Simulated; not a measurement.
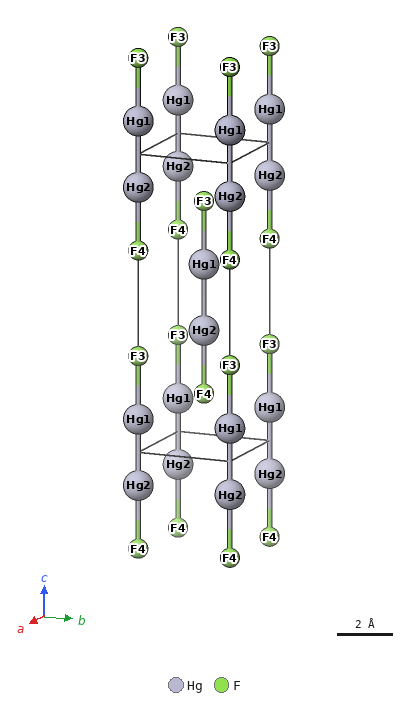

*The input geometry (ball-and-stick view of the cell 2 times as large as that of the calculation, set on its symmetry axes, seen slightly off an axis; atoms are numbered from 1 in the order of the input). An atom can appear more than once, as a periodic image.*

**Single-point calculation of HgF**

- system: HgF (I4/mmm, 4 atoms in the cell)
- method: DFT r2SCAN, scalar-relativistic, plane waves, PAW, no spin polarisation

The structure derives from an entry of the Crystallography Open Database. It belongs to a series of runs on one base structure; here: strain +0.000 along x and y, +0.030 along z, atoms carried along. Figures and captions count atoms from 1; the log counts them from 0 in places.

### Input
```yaml
crystal:
  lattice:
    - [-1.83, 1.83, 5.6135]
    - [1.83, -1.83, 5.6135]
    - [1.83, 1.83, -5.6135]
  atoms:
    - { symbol: Hg, position: [0.111, 0.111, 0.0] }
    - { symbol: Hg, position: [0.889, 0.889, 0.0] }
    - { symbol: F, position: [0.323, 0.323, 0.0] }
    - { symbol: F, position: [0.677, 0.677, 0.0] }
basis:
  ecutwfc: 500
kpoints:
  mp_grid: { grid: [10, 10, 10] }
hamiltonian:
  xc: r2scan
scf:
  occupations: { method: gaussian, width: 0.05 }
output:
  forces: true
  stress: true
  eigenvalues: true
```

Run on 1 thread of Arm Neoverse V1, 24 GiB of memory available, shared host.

Run as:
```bash
dft run input.yaml --threads 1 --pin off --max-ram 2560MiB --backend cpu --events-out ev --progress --plain --runs-dir out
```

### What the program printed
```
basis.fft_grid_basis auto: the FFT boxes are laid along the combinations [[1, 0, 1], [0, 1, 1], [0, 0, 1]] of the cell's own vectors, 3.660, 3.660 and 6.181 Å long. The dense box has 27×27×48 points. Along the cell's own vectors, as sized, it would have 48×48×48, 3.16 times as many. Of the 16 symmetry operations that the crystal satisfies within crystal.symmetry.tolerance (time reversal apart; of a slab, those that keep its plane) the dense box along the cell's own vectors carries 16, and the one as laid loses 12 of those. basis.fft_grid_basis: typed keeps the cell's own vectors: state it where this run's energies or levels are differenced outside the engine with another run's, or held beside a run that keeps those vectors.
Engine: dft, aarch64-unknown-linux-gnu
Pseudopotentials: kind: paw
Pseudopotential: Hg, paw, valence charge 20, recommended cutoff 500 eV (meta_gga), Hg.paw
Pseudopotential: F, paw, valence charge 7, recommended cutoff 500 eV (meta_gga), F.paw
Functional definition: r2SCAN
  parameter k0 = 0.174
  parameter k1 = 0.065
  parameter a1 = 4.9479
  exchange = r2scan_x(k0 = k0, k1 = k1, a1 = a1)
  correlation = r2scan_c
Crystal: 4 atoms, lattice volume = 75.196 Å³
Basis set: ecut = 500 eV, 1929 PW (Γ), FFT grids on a1+a3, a2+a3, a3, exchange–correlation on 108×108×192 points (64 copies of the dense FFT grid, shifted against one another)
Bands: 33, of which v1, the nominal top of the filled ones, is band 27 counted from 1 (26 counted from 0)
Symmetry: 16 space group operations
Space group: I4/mmm (ITA 139), of the structure as read, at distance tolerance 4.2e-5 Å
k-points: 102 of 1000
Non-local potential: Hg, projectors of the file, l = 0: 3, l = 1: 2, l = 2: 2, l = 3: 1
Non-local potential: F, projectors of the file, l = 0: 2, l = 1: 2, l = 2: 1
PAW form: soft (Blöchl's): semilocal exchange-correlation on the pseudo side does not see the compensation charge
PAW frozen core: Hg, regenerated for the run's functional (the file was generated under x = pbe(κ = 0.804, μ = 0.2195149727645171), c = pbe(β = 0.06672455060314922))
PAW frozen core: F, regenerated for the run's functional (the file was generated under x = pbe(κ = 0.804, μ = 0.2195149727645171), c = pbe(β = 0.06672455060314922))
PAW one-centre angular grid: Hg, 590 points (default); XC on 160 Gauss nodes
PAW one-centre angular grid: F, 302 points (default); XC on 160 Gauss nodes
Initial density: superposition of atomic densities (neutral atoms: chi_scale 0, normalization atom), corrected by the library's trained network
Initial wavefunctions: pseudopotential atomic-orbital guess
Functional: x = r2scan, c = r2scan; τ floored in thin density (d = 2e-4 eV/Å³)
SCF iter   1: F=—  HF=-29274.504603 eV  |F-HF|=—  |Δ(HF+E_count)|=         —  Δρ=1.03e-2  dr2=6.16e-2  dr2_τ=9.24e-2  ethr=1.77e-3  ⟨swp⟩=5.9  Hψ=13130  notcnv=0  defer=14
preconditioner: auto → Resta (q_TF=auto, 2.582 Å⁻¹)  ε∞=4.6  [insulator: Δε(μ)=1.217 eV  Ē_g=13.969 eV  σ=0.050 eV  W_gap=1.00  n_scr=24 (ndim 8)  ℏωp=26.4 eV  f_vac=0.103  D(μ)=0.00/eV (n_scr^D=0)  ε∞_Penn≈4.6]
SCF iter   2: F=—  HF=-29274.520941 eV  |F-HF|=—  |Δ(HF+E_count)|=   1.63e-2  Δρ=5.08e-3  dr2=8.16e-3  dr2_τ=2.25e-3  ethr=1.14e-4  ⟨swp⟩=2.0  Hψ=6585  notcnv=0  defer=147
SCF iter   3: F=—  HF=-29274.520925 eV  |F-HF|=—  |Δ(HF+E_count)|=   1.61e-5  Δρ=1.97e-3  dr2=2.00e-3  dr2_τ=2.66e-4  ethr=1.51e-5  ⟨swp⟩=2.1  Hψ=5162  notcnv=0  defer=45
automatic band count: iteration 3 solves 32 bands in place of 33: the levels show a gap, and the empty bands left out lie too high to hold charge; the band table lists the bands solved (type scf.n_extra_bands for more)
SCF iter   4: F=—  HF=-29274.520770 eV  |F-HF|=—  |Δ(HF+E_count)|=   1.55e-4  Δρ=3.79e-4  dr2=5.58e-5  dr2_τ=1.49e-5  ethr=3.71e-6  ⟨swp⟩=2.3  Hψ=4414  notcnv=0  defer=45
SCF iter   5: F=—  HF=-29274.520801 eV  |F-HF|=—  |Δ(HF+E_count)|=   3.14e-5  Δρ=1.01e-4  dr2=6.39e-6  dr2_τ=1.18e-6  ethr=1.03e-7  ⟨swp⟩=2.7  Hψ=4883  notcnv=0  defer=45
SCF iter   6: F=—  HF=-29274.520805 eV  |F-HF|=—  |Δ(HF+E_count)|=   3.66e-6  Δρ=1.96e-5  dr2=4.74e-7  dr2_τ=4.96e-8  ethr=1.18e-8  ⟨swp⟩=2.0  Hψ=5155  notcnv=0  defer=45
SCF iter   7: F=-29274.520805 eV  HF=-29274.520805 eV  |F-HF|=8.83e-9  |Δ(HF+E_count)|=   6.66e-8  Δρ=5.26e-6  dr2=3.15e-8  dr2_τ=1.63e-9  ethr=1.85e-10  ⟨swp⟩=6.8  Hψ=12984  notcnv=0
SCF 1 converged in 7 iterations: F = -29274.520805 eV  dr2 = 3.15e-8
  greatest PAW one-centre occupation: 1.001 electrons in one spin orbital (limit 2), on the Hg atom at site 1 (counted from 0), in its partial waves of l = 0
```

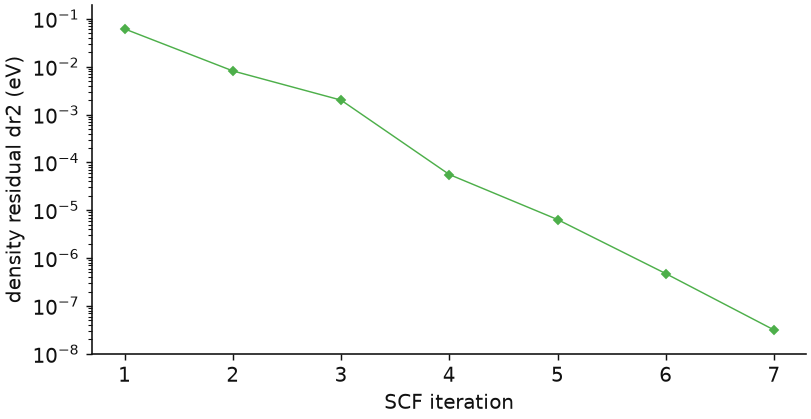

*Convergence of the self-consistent field: density residual dr2 against the SCF iteration.*

The residual falls at every step.

```
SCF converged after 7 iterations
Free energy (F): -29274.520805 eV
Harris-Foulkes:  -29274.520805 eV  (|F-HF|=8.83e-9)
Internal energy: -29274.520805 eV  (E = F + TS)
E sigma→0 (E₀):  -29274.520805 eV
Fermi energy:    7.810845 eV
--- Per-component energies (eV) ---
  E_band       = -1042.971267
  E_kinetic    = 1618.926151
  E_local      = -6902.156150  (includes V_loc(G=0)·N_el)
  E_nonlocal   = 297.689603
  E_hartree    = 2876.642922
  E_xc         = -571.795786
  E_vxc        = -807.137739  (∫ρ·V_xc dr)
  E_paw        = -20349.509230  (= ΣΔE_a)
  E_vpaw       = -1060.318238  (= ΣTr[D̂ρ^β])
  E_aug_tail   = 0.002830  (compensation charges beyond the density's cutoff)
  E_vtau       = 56.732351  (kinetic-family band-sum trace: ∫τ·v_τ [+ j·A + Jᵃ·Aᵃ] dr)
  E_ewald      = -6243.960506
  E_core_change = -0.360638  (= ΣΔE_core)
  E_smearing   = -0.000000  (= −TS)
  E_closure    = 0.000000  (closes the sum)
  Σ components = -29274.520805   (vs F -29274.520805, Δ=0.00e0)
--- Forces (eV/Å), atoms counted from 1 ---
  atom   1  Hg    -0.00000000    -0.00000000     1.61956849
  atom   2  Hg    -0.00000000     0.00000000    -1.61956849
  atom   3  F      0.00000000     0.00000000    -0.81067313
  atom   4  F      0.00000000    -0.00000000     0.81067313
  max |Σ_I F_I| component: 3.33e-16 eV/Å
--- Stress (GPa, compression-positive) ---
       -2.496077       0.000000      -0.000000
        0.000000      -2.496077      -0.000000
        0.000000       0.000000      -4.726902
  P = ⅓ Tr σ = -3.2397 GPa (-32.397 kbar)
--- Band table (eV; the first three rows and the last of 102) ---
  k-point 0: bands = ["-107.7044", "-107.6909", "-55.7871", "-55.5541", "-55.5259", "-55.5259", "-55.5044", "-55.5044", "-15.1101", "-14.8478", "0.4816", "1.8793", "1.8793", "2.0862", "2.3324", "2.6738", "2.7208", "2.7208", "2.9101", "3.2768", "3.5309", "3.9078", "4.8835", "4.9726", "4.9726", "5.0516", "5.0516", "10.5270", "13.3333", "17.6073", "17.6073", "20.2012"]
  k-point 1: bands = ["-107.7044", "-107.6909", "-55.7871", "-55.5541", "-55.5261", "-55.5261", "-55.5046", "-55.5046", "-15.0912", "-14.8533", "0.5009", "1.8271", "1.8525", "2.1412", "2.3265", "2.5449", "2.5804", "2.7303", "2.9784", "3.2799", "3.5936", "3.8838", "4.4633", "4.9677", "5.0521", "5.1565", "5.7588", "10.6889", "13.5429", "16.6025", "16.6105", "19.0764"]
  k-point 2: bands = ["-107.7044", "-107.6909", "-55.7869", "-55.5541", "-55.5268", "-55.5268", "-55.5053", "-55.5052", "-15.0435", "-14.8695", "0.5488", "1.6814", "1.7970", "2.2872", "2.3011", "2.3064", "2.4529", "2.7716", "3.0505", "3.2768", "3.6656", "3.8143", "4.5102", "4.9384", "5.0316", "5.5338", "6.4449", "11.0994", "13.9955", "15.1243", "15.3513", "17.8287"]
  k-point 101: bands = ["-107.7044", "-107.6909", "-55.7865", "-55.5547", "-55.5260", "-55.5260", "-55.5042", "-55.5042", "-15.1018", "-14.8534", "0.7095", "1.6398", "1.6398", "2.0292", "2.2014", "2.3936", "2.7029", "2.8797", "2.9382", "3.2383", "3.2383", "4.6230", "4.6230", "5.0824", "5.0870", "5.0870", "6.2748", "8.4160", "15.3166", "17.7332", "17.7332", "19.7413"]
```

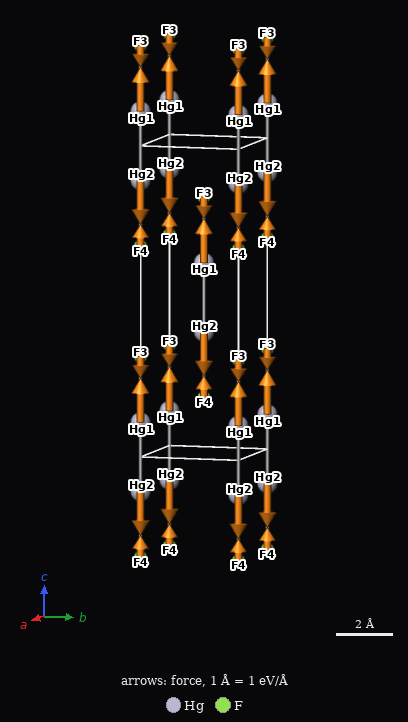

*Forces on the atoms as orange arrows (ball-and-stick view of the cell 2 times as large as that of the calculation, set on its symmetry axes, seen slightly off an axis; atoms are numbered from 1 in the order of the input).*

The largest act on Hg1, Hg2 (1.62 eV/Å); F3, F4 (0.81 eV/Å). The geometry is not a stationary point of this energy.

### Results in brief

| quantity | value |
| --- | --- |
| outcome | converged |
| space group (tolerance 0.01 Å) | I4/mmm (139) |
| electrons treated | 54 |
| free energy | −29274.5208 eV |
| Fermi energy | 7.811 eV |
| gap on the k-point mesh | 1.21 eV |
| pressure | −3.24 GPa |
| largest force (length of the vector) | 1.620 eV/Å |
| wall time | 32 s |
| peak memory | 0.63 GiB |

Spin–orbit coupling is left out, which matters for Hg.
